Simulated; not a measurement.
# Formation energy of V_Br in LiBr

A Br vacancy (V_Br) in LiBr (Fm3̄m), in a supercell of 54 atoms. The total energies were computed with PBE. Zero on the horizontal axis is the valence edge.

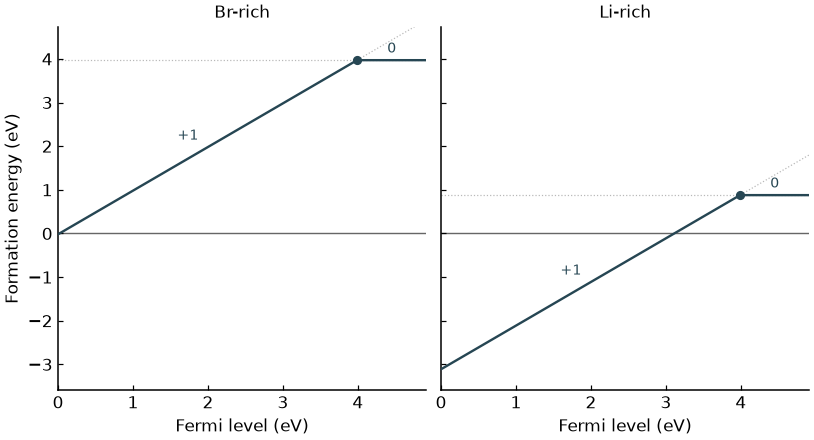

From the valence edge to the conduction edge the lowest charge state goes +1 → 0. The transition level is ε(+1/0) = 3.99 eV above the valence edge. Going from Br-rich to Li-rich conditions lowers all formation energies by 3.09 eV and leaves the transition levels where they are. Dotted lines continue the other charge states. Under Br-rich and Li-rich conditions the energy falls below zero for some positions of the Fermi level, where the crystal would take up the defect by itself. Each limit is set by that element alone; where another compound of these elements is stable, the true range is narrower. Charge states from +1 to 0 were run. Charged states carry corrections for the periodic images and the potential's zero, of up to 0.08 eV. The gap of 4.91 eV is that of PBE, which is as a rule too small; with a hybrid functional levels can move by an eV or more too.

Measured cost of this study's runs, whether or not they are used above, all on 4 threads of AMD EPYC 9R45 (Zen 5), shared host:

| run | level | formula | atoms | charge | k-mesh | cutoff | runs | wall time |
| --- | --- | --- | --- | --- | --- | --- | --- | --- |
| relaxation of atoms | PBE, spin-polarised | Li27Br26 | 53 | 0 | 1×1×1 | 420 eV | 1 | 15 s |
| relaxation of atoms | PBE | Li27Br26 | 53 | +1 | 1×1×1 | 420 eV | 1 | 5.5 s |
| SCF | PBE | LiBr | 54 | 0 | 1×1×1 | 420 eV | 1 | 2.5 s |
| SCF and bands | PBE | LiBr | 2 | 0 | 9×9×9 | 420 eV | 2 | 0.32 s each |
| SCF and fields at the nuclei, from a saved state | PBE, spin-polarised | Li27Br26 | 53 | 0 | 2×2×2 | 420 eV | 1 | 36 s |
| SCF, from a saved state | PBE | Li27Br26 | 53 | +1 | 2×2×2 | 420 eV | 1 | 16 s |
| SCF, from a saved state | PBE, spin-polarised | Li27Br26 | 53 | 0 | 2×2×2 | 420 eV | 1 | 28 s |
| SCF | PBE | LiBr | 54 | 0 | 2×2×2 | 420 eV | 1 | 4.1 s |
| place-levels (post-processing) | PBE | Li27Br26 | 53 | 0 | – | – | 1 | 0.16 s |

Each time is that of one step. Some steps read the files of earlier runs, which need not all be listed here.
